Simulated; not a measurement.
Single-point calculation of SiC

SiC (slab, 12 atoms in the cell), computed with DFT, r2SCAN, dispersion d3bjatm, plane waves, PAW, no spin polarisation.

The structure derives from an entry of the Crystallography Open Database.

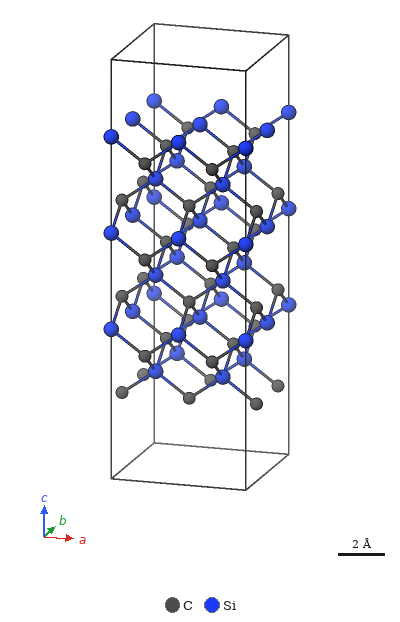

*The structure as given in the input (ball-and-stick view of the 2 × 2 repeat of the cell, with the vacuum cut short, seen slightly off an axis).*

### Input file
```yaml
crystal:
  lattice:
    - [3.0803621781, 0.0, 0.0]
    - [0.0, 3.0803621781, 0.0]
    - [0.0, 0.0, 26.9797974155]
  atoms:
    - { symbol: C, position: [0.0, 0.5, 0.2779857789] }
    - { symbol: Si, position: [0.5, 0.5, 0.3183520009] }
    - { symbol: C, position: [0.5, 0.0, 0.358718223] }
    - { symbol: Si, position: [0.0, 0.0, 0.399084445] }
    - { symbol: C, position: [0.0, 0.5, 0.439450667] }
    - { symbol: Si, position: [0.5, 0.5, 0.479816889] }
    - { symbol: C, position: [0.5, 0.0, 0.520183111] }
    - { symbol: Si, position: [0.0, 0.0, 0.560549333] }
    - { symbol: C, position: [0.0, 0.5, 0.600915555] }
    - { symbol: Si, position: [0.5, 0.5, 0.641281777] }
    - { symbol: C, position: [0.5, 0.0, 0.6816479991] }
    - { symbol: Si, position: [0.0, 0.0, 0.7220142211] }
kpoints:
  mp_grid: { grid: [9, 9, 1] }
hamiltonian:
  xc: r2scan
  dispersion: d3bjatm
scf:
  occupations: { method: gaussian, width: 0.05 }
output:
  forces: true
  eigenvalues: true
  stress: true
efield:
  axis: 3
  dipole_correction: true
  ramp_width: 0.04
accuracy: low
```

Machine: 1 thread of Intel Xeon (Granite Rapids), 32 GiB of memory available, shared host.

Run as:
```bash
dft run input.yaml --threads 1 --pin off --max-ram 2560MiB --backend cpu --events-out ev --progress --plain --runs-dir out
```

### The program's output
```
settings of this run that can trade accuracy for cost: accuracy: low. Do not mix this run's numbers with those of runs without the same settings; the input reference describes each key
Engine: dft, x86_64-unknown-linux-gnu
Pseudopotentials: kind: paw
Pseudopotential: C, paw, valence charge 4, recommended cutoff 500 eV (meta_gga), C.paw
Pseudopotential: Si, paw, valence charge 4, recommended cutoff 500 eV (meta_gga), Si.paw
Functional definition: r2SCAN
  parameter k0 = 0.174
  parameter k1 = 0.065
  parameter a1 = 4.9479
  exchange = r2scan_x(k0 = k0, k1 = k1, a1 = a1)
  correlation = r2scan_c
Crystal: 12 atoms, lattice volume = 256.001 Å³
Basis set: ecut = 500 eV, 6507 PW (Γ), exchange–correlation on 72×72×600 points (27 copies of the dense FFT grid, shifted against one another)
Bands: 36, of which v1, the nominal top of the filled ones, is band 24 counted from 1 (23 counted from 0)
Symmetry: 4 space group operations
Space group: Pmm2 (ITA 25), of the structure as read, at distance tolerance 6.3e-5 Å
k-points: 25 of 81
Non-local potential: C, projectors of the file, l = 0: 2, l = 1: 2, l = 2: 1
Non-local potential: Si, projectors of the file, l = 0: 2, l = 1: 2, l = 2: 2
PAW form: soft (Blöchl's): semilocal exchange-correlation on the pseudo side does not see the compensation charge
PAW frozen core: C, regenerated for the run's functional (the file was generated under x = pbe(κ = 0.804, μ = 0.2195149727645171), c = pbe(β = 0.06672455060314922))
PAW frozen core: Si, regenerated for the run's functional (the file was generated under x = pbe(κ = 0.804, μ = 0.2195149727645171), c = pbe(β = 0.06672455060314922))
PAW one-centre angular grid: C, 302 points (default); XC on 239 of its mesh's 2573 points in the sphere
PAW one-centre angular grid: Si, 302 points (default); XC on 160 Gauss nodes
Initial density: superposition of atomic densities (neutral atoms: chi_scale 0, normalization atom), corrected by the library's trained network
Initial wavefunctions: pseudopotential atomic-orbital guess
Functional: x = r2scan, c = r2scan; τ floored in thin density (d = 2e-4 eV/Å³)
SCF iter   1: F=—  HF=-5342.408966 eV  |F-HF|=—  |Δ(HF+E_count)|=         —  Δρ=5.72e-3  dr2=9.66e-2  dr2_τ=1.00e0  ethr=1.77e-3  p=0.083 e·Å  D=5.88e-2 V/Å  ΔV_dip=-1.59 eV  dr2_dipole=1.06e-3  V_vac-E_F(+/−)=5.84/7.42 eV  ⟨swp⟩=8.8  Hψ=5771  notcnv=0  defer=77
efield: sawtooth ramp at fractional position 0.9800 (placed from the atoms, in the widest stretch of the axis that holds none; the zero of the levels goes with the place), width 0.0400; the density the first Hamiltonian is built on has a dipole p = 0.083 e·Å; the dipole correction subtracts the counter field D = 5.88e-2 V/Å, which shifts the + side's vacuum level by -1.59 eV against the − side's; the planar-averaged density in the ramp window peaks in size at 9.3e-5 e/Å³
preconditioner: auto → LDOS  [metal: Δε(μ)=0.026 eV  Ē_g=11.674 eV  σ=0.050 eV  W_gap=0.28  n_scr=28 (ndim 8)  ℏωp=16.1 eV  f_vac=0.431  D(μ)=2.92/eV (n_scr^D=12)  β→1.0]
SCF iter   2: F=—  HF=-5342.640100 eV  |F-HF|=—  |Δ(HF+E_count)|=   2.31e-1  Δρ=2.12e-3  dr2=1.36e-2  dr2_τ=6.93e-4  ethr=2.01e-4  p=0.077 e·Å  D=5.45e-2 V/Å  ΔV_dip=-1.47 eV  dr2_dipole=2.49e-6  V_vac-E_F(+/−)=5.97/7.45 eV  ⟨swp⟩=3.4  Hψ=1968  notcnv=0  defer=156
SCF iter   3: F=—  HF=-5342.640616 eV  |F-HF|=—  |Δ(HF+E_count)|=   5.16e-4  Δρ=1.03e-3  dr2=9.58e-3  dr2_τ=2.73e-4  ethr=2.84e-5  p=0.082 e·Å  D=5.80e-2 V/Å  ΔV_dip=-1.57 eV  dr2_dipole=6.97e-4  V_vac-E_F(+/−)=5.91/7.48 eV  ⟨swp⟩=3.6  Hψ=1947  notcnv=0  defer=156
SCF iter   4: F=—  HF=-5342.638957 eV  |F-HF|=—  |Δ(HF+E_count)|=   1.66e-3  Δρ=4.75e-4  dr2=1.35e-3  dr2_τ=1.16e-5  ethr=2.00e-5  p=0.082 e·Å  D=5.83e-2 V/Å  ΔV_dip=-1.57 eV  dr2_dipole=4.17e-5  V_vac-E_F(+/−)=5.94/7.51 eV  ⟨swp⟩=2.0  Hψ=1030  notcnv=0  defer=156
SCF iter   5: F=—  HF=-5342.638830 eV  |F-HF|=—  |Δ(HF+E_count)|=   1.27e-4  Δρ=1.99e-4  dr2=4.48e-4  dr2_τ=5.55e-6  ethr=2.82e-6  p=0.085 e·Å  D=5.99e-2 V/Å  ΔV_dip=-1.62 eV  dr2_dipole=1.28e-5  V_vac-E_F(+/−)=5.92/7.53 eV  ⟨swp⟩=2.0  Hψ=1257  notcnv=0  defer=156
SCF iter   6: F=—  HF=-5342.638797 eV  |F-HF|=—  |Δ(HF+E_count)|=   3.26e-5  Δρ=1.40e-4  dr2=1.56e-4  dr2_τ=1.37e-6  ethr=9.33e-7  p=0.084 e·Å  D=5.91e-2 V/Å  ΔV_dip=-1.59 eV  dr2_dipole=3.04e-5  V_vac-E_F(+/−)=5.95/7.55 eV  ⟨swp⟩=2.5  Hψ=1144  notcnv=0  defer=156
SCF iter   7: F=—  HF=-5342.638801 eV  |F-HF|=—  |Δ(HF+E_count)|=   3.52e-6  Δρ=9.24e-5  dr2=4.33e-5  dr2_τ=5.80e-7  ethr=3.24e-7  p=0.085 e·Å  D=6.01e-2 V/Å  ΔV_dip=-1.62 eV  dr2_dipole=1.33e-6  V_vac-E_F(+/−)=5.94/7.56 eV  ⟨swp⟩=2.2  Hψ=1124  notcnv=0  defer=156
SCF iter   8: F=—  HF=-5342.638753 eV  |F-HF|=—  |Δ(HF+E_count)|=   4.75e-5  Δρ=4.10e-5  dr2=8.04e-6  dr2_τ=1.28e-7  ethr=9.02e-8  p=0.086 e·Å  D=6.07e-2 V/Å  ΔV_dip=-1.64 eV  dr2_dipole=4.79e-7  V_vac-E_F(+/−)=5.94/7.58 eV  ⟨swp⟩=2.2  Hψ=1446  notcnv=0  defer=156
SCF iter   9: F=—  HF=-5342.638755 eV  |F-HF|=—  |Δ(HF+E_count)|=   1.34e-6  Δρ=1.94e-5  dr2=1.64e-6  dr2_τ=2.63e-8  ethr=1.67e-8  p=0.086 e·Å  D=6.10e-2 V/Å  ΔV_dip=-1.65 eV  dr2_dipole=3.67e-8  V_vac-E_F(+/−)=5.94/7.59 eV  ⟨swp⟩=2.0  Hψ=1235  notcnv=0  defer=156
SCF iter  10: F=—  HF=-5342.638755 eV  |F-HF|=—  |Δ(HF+E_count)|=   2.78e-7  Δρ=1.19e-5  dr2=7.55e-7  dr2_τ=1.32e-8  ethr=3.41e-9  p=0.086 e·Å  D=6.11e-2 V/Å  ΔV_dip=-1.65 eV  dr2_dipole=1.91e-8  V_vac-E_F(+/−)=5.94/7.59 eV  ⟨swp⟩=2.5  Hψ=1352  notcnv=0  defer=156
SCF iter  11: F=—  HF=-5342.638755 eV  |F-HF|=—  |Δ(HF+E_count)|=   5.04e-8  Δρ=5.88e-6  dr2=2.82e-7  dr2_τ=2.37e-9  ethr=1.57e-9  p=0.087 e·Å  D=6.12e-2 V/Å  ΔV_dip=-1.65 eV  dr2_dipole=6.07e-8  V_vac-E_F(+/−)=5.94/7.59 eV  ⟨swp⟩=2.5  Hψ=1222  notcnv=0  defer=156
SCF iter  12: F=—  HF=-5342.638755 eV  |F-HF|=—  |Δ(HF+E_count)|=   3.41e-8  Δρ=3.70e-6  dr2=1.42e-7  dr2_τ=9.97e-10  ethr=5.87e-10  p=0.087 e·Å  D=6.11e-2 V/Å  ΔV_dip=-1.65 eV  dr2_dipole=3.35e-8  V_vac-E_F(+/−)=5.94/7.59 eV  ⟨swp⟩=2.8  Hψ=1231  notcnv=0  defer=156
SCF iter  13: F=-5342.638755 eV  HF=-5342.638755 eV  |F-HF|=3.85e-8  |Δ(HF+E_count)|=   2.63e-9  Δρ=1.34e-6  dr2=3.07e-8  dr2_τ=5.20e-10  ethr=2.08e-10  p=0.087 e·Å  D=6.11e-2 V/Å  ΔV_dip=-1.65 eV  dr2_dipole=1.52e-8  V_vac-E_F(+/−)=5.94/7.59 eV  ⟨swp⟩=20.0  Hψ=5914  notcnv=0
SCF 1 converged in 13 iterations: F = -5342.638755 eV  dr2 = 3.07e-8
  greatest PAW one-centre occupation: 0.700 electrons in one spin orbital (limit 2), on the C atom at site 0 (counted from 0), in its partial waves of l = 0
```

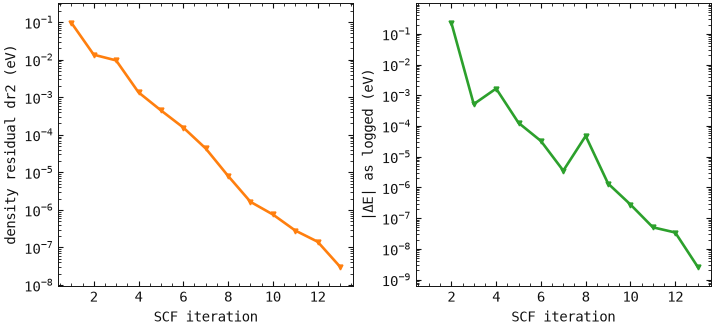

*Convergence of the self-consistent field: density residual dr2 and size of the energy change against the SCF iteration.*

The residual falls at every step.

```
SCF converged after 13 iterations
Free energy (F): -5342.638755 eV
Harris-Foulkes:  -5342.638755 eV  (|F-HF|=3.85e-8)
Internal energy: -5342.635482 eV  (E = F + TS)
E sigma→0 (E₀):  -5342.637118 eV
Entropy (-TS):   -0.003273 eV (-0.273 meV/atom)
Fermi energy:    1.353846 eV
Dipole field:    D = 0.060998 V/Å  (p = 0.086297 e·Å, saw-weighted, corrected)
Work function:   Φ+ = 5.9417 eV   Φ− = 7.5874 eV
Levels:          The Fermi level and band energies are counted from a zero that moves with the ramp; work functions are not
--- Per-component energies (eV) ---
  E_band       = -241.462639
  E_kinetic    = 797.447716
  E_local      = -26662.706210  (includes V_loc(G=0)·N_el)
  E_nonlocal   = 303.337426
  E_hartree    = 13020.255716
  E_xc         = -599.846038
  E_vxc        = -700.761585  (∫ρ·V_xc dr)
  E_paw        = -3720.156118  (= ΣΔE_a)
  E_vpaw       = -52.874828  (= ΣTr[D̂ρ^β])
  E_aug_tail   = 0.000048  (compensation charges beyond the density's cutoff)
  E_vtau       = 33.596703  (kinetic-family band-sum trace: ∫τ·v_τ [+ j·A + Jᵃ·Aᵃ] dr)
  E_efield     = 0.002632  (sawtooth field / dipole correction)
  E_vefield    = 0.005264  (∫n·V_field dr)
  E_ewald      = 11520.907178
  E_disp       = -1.270591  (pairwise vdW)
  E_core_change = -0.607240  (= ΣΔE_core)
  E_smearing   = -0.003273  (= −TS)
  E_closure    = 0.000000  (closes the sum)
  Σ components = -5342.638755   (vs F -5342.638755, Δ=0.00e0)
--- Forces (eV/Å), atoms counted from 1 ---
  atom   1  C      0.00000000     0.00000000     2.11320541
  atom   2  Si    -0.00000000     0.00000000    -2.06599584
  atom   3  C      0.00000000     0.00000000     0.32892540
  atom   4  Si    -0.00000000     0.00000000    -0.36611571
  atom   5  C      0.00000000     0.00000000     0.07664102
  atom   6  Si    -0.00000000     0.00000000    -0.00226078
  atom   7  C      0.00000000     0.00000000     0.01416211
  atom   8  Si     0.00000000     0.00000000     0.00790253
  atom   9  C      0.00000000     0.00000000     0.01847900
  atom  10  Si    -0.00000000     0.00000000    -0.15135497
  atom  11  C     -0.00000000     0.00000000    -0.42468252
  atom  12  Si     0.00000000     0.00000000     0.45108512
  max |Σ_I F_I| component: 9.23e-6 eV/Å
--- Stress (GPa, compression-positive) ---
        0.369311       0.000000      -0.000000
        0.000000      -4.180721       0.000000
       -0.000000       0.000000      -1.757887
  P = ⅓ Tr σ = -1.8564 GPa (-18.564 kbar)
--- Band table (eV; the first three rows and the last of 25) ---
  k-point 0: bands = ["-15.2749", "-14.7187", "-13.8603", "-12.7415", "-11.4323", "-9.8000", "-6.9675", "-5.4250", "-3.6540", "-2.4573", "-2.4524", "-2.0133", "-1.9904", "-1.9520", "-1.3533", "-1.2945", "-0.5566", "-0.4521", "-0.4403", "0.2472", "0.3488", "0.8007", "1.0299", "1.1619", "2.8113", "3.3512", "3.7457", "4.8951", "5.7878", "6.0356", "6.5322", "6.9716", "7.5414", "7.7255", "7.9070", "8.0577"]
  k-point 1: bands = ["-15.1094", "-14.5578", "-13.7082", "-12.6060", "-11.3298", "-9.7651", "-6.8366", "-5.4831", "-4.0740", "-3.2227", "-2.8511", "-2.3876", "-2.3340", "-1.9002", "-1.6703", "-1.2587", "-1.1739", "-0.5002", "-0.4920", "0.0424", "0.2689", "0.8774", "1.0263", "1.1876", "2.9898", "3.4050", "4.2142", "5.1861", "6.3114", "6.5656", "7.1637", "7.3108", "7.3875", "7.8434", "8.2923", "8.4104"]
  k-point 2: bands = ["-14.6196", "-14.0841", "-13.2670", "-12.2287", "-11.0888", "-9.7522", "-6.5607", "-6.0136", "-5.3080", "-4.6329", "-3.8252", "-3.5685", "-2.4188", "-2.1318", "-1.9776", "-1.5784", "-0.9999", "-0.7898", "-0.3842", "-0.3333", "0.2880", "0.8608", "0.9937", "1.0972", "2.3393", "4.0439", "4.4775", "5.4194", "6.5880", "7.1254", "7.7335", "8.1219", "8.4751", "8.6856", "9.0660", "9.1477"]
  k-point 24: bands = ["-10.7260", "-10.5147", "-10.3321", "-10.3168", "-10.2126", "-8.3557", "-7.1122", "-6.7545", "-6.7181", "-6.5492", "-5.9413", "-5.8094", "-4.4548", "-4.2636", "-3.6640", "-3.3460", "-3.2611", "-3.1587", "-2.8670", "-2.7321", "-2.6635", "-2.1557", "0.2769", "0.6904", "0.9893", "1.7804", "3.3788", "3.7899", "4.8274", "5.6107", "6.1382", "6.7466", "7.0985", "7.4205", "7.6968", "8.2755"]
settings of this run that can trade accuracy for cost: accuracy: low. Do not mix this run's numbers with those of runs without the same settings; the input reference describes each key
```

### Key numbers

```csv
quantity,value
outcome,converged
electrons treated,48
free energy,−5342.6388 eV
Fermi energy,1.354 eV
gap on the k-point mesh,none (metallic)
largest force (length of the vector),2.113 eV/Å
wall time,29 s
peak memory,0.73 GiB
```

### Remarks

Settings chosen away from the usual ones: hamiltonian.dispersion set to d3bjatm; accuracy set to low; basis.ecutwfc removed. These settings are looser than, or depart from, a standard set-up, so the numbers are not reference values for this system. The input asks for low accuracy.
